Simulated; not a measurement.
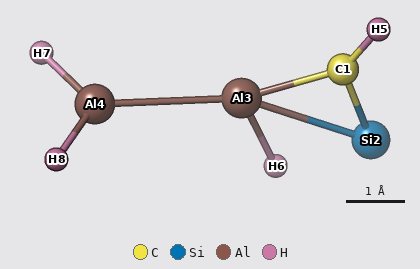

*The input geometry (ball-and-stick view, seen at a tilt; atoms are numbered from 1 in the order of the input). Sticks mark near contacts.*

Bond lengths as drawn: Al–Al 2.56 Å, Al–C 1.84 Å, Al–H 1.59 to 1.75 Å, Al–Si 2.54 Å, C–H 1.08 Å and C–Si 1.77 Å.

**Single-point calculation of CH$_{4}$Al$_{2}$Si**

System: CH$_{4}$Al$_{2}$Si.
Method: RKS r2SCAN-D4/def2-TZVPP.

The geometry comes from this level: PBE0-D4/def2-TZVP.

## Log
```
Functional definition: r2SCAN
  name "r2SCAN"
  cite "Furness, Kaplan, Ning, Perdew & Sun, J. Phys. Chem. Lett. 11, 8208 (2020) doi:10.1021/acs.jpclett.0c02405"
  cite "Furness, Kaplan, Ning, Perdew & Sun, J. Phys. Chem. Lett. 11, 9248 (2020) doi:10.1021/acs.jpclett.0c03077"
  parent r2scan
  parameter k0 = 0.174
  parameter k1 = 0.065
  parameter a1 = 4.9479
  exchange = r2scan_x(k0 = k0, k1 = k1, a1 = a1)
  correlation = r2scan_c
1242 factors; their error is unknown
mean field evaluation 1: about -22154.4143 eV, gradient 7.6e1 eV
mean field evaluation 2: about -22022.7283 eV, gradient 1.4e2 eV
mean field evaluation 4: about -22168.0030 eV, gradient 1.9e1 eV
mean field evaluation 8: about -22169.4720 eV, gradient 4.6e-1 eV
mean field evaluation 16: about -22169.4477 eV, gradient 9.9e-5 eV
mean field -22169.44773818 eV, -814.7121773868 hartree, gradient 2.7e-5 eV, S^2 0.000000; 0 other end points of the search recorded, 0 dependent functions left out
reference -22169.44775282 eV, -814.7121779247 hartree; 25, 25 occupied and 188, 188 virtual orbitals, 1242 factors
Total energy: -22169.49044909 eV, -814.7137469837 hartree
```

The run was set up as follows.

## Input
```yaml
crystal:
  periodic: [false, false, false]
  atoms:
    - {symbol: C, position_ang: [-0.218467, 2.112766, -0.223390]}
    - {symbol: Si, position_ang: [1.100824, 2.362049, 0.927489]}
    - {symbol: Al, position_ang: [-0.024762, 0.291415, -0.026153]}
    - {symbol: Al, position_ang: [-0.367970, -2.229895, -0.288122]}
    - {symbol: H, position_ang: [-0.808400, 2.848861, -0.750985]}
    - {symbol: H, position_ang: [1.265703, 0.653145, 1.097913]}
    - {symbol: H, position_ang: [0.426421, -3.034280, -1.402744]}
    - {symbol: H, position_ang: [-1.373346, -3.004059, 0.665991]}
basis:
  gaussian: {orbitals: def2-TZVPP}
hamiltonian: {xc: r2scan, dispersion: d4}
```

Launch command:
```bash
dft run in.yaml --threads 2 --pin off --events-out ev --progress --plain --max-ram 4352MiB
```

## Summary

```tsv
quantity	value
outcome	converged
total energy	−22169.4904 eV
mean-field energy	−22169.4478 eV
dispersion energy	−0.0427 eV
SCF solution under orbital rotations	stable
hardware	2 threads of AMD EPYC, 15 GiB of memory available, shared host
wall time	4.1 s (CPU time 7.7 s)
peak memory	0.29 GiB
```
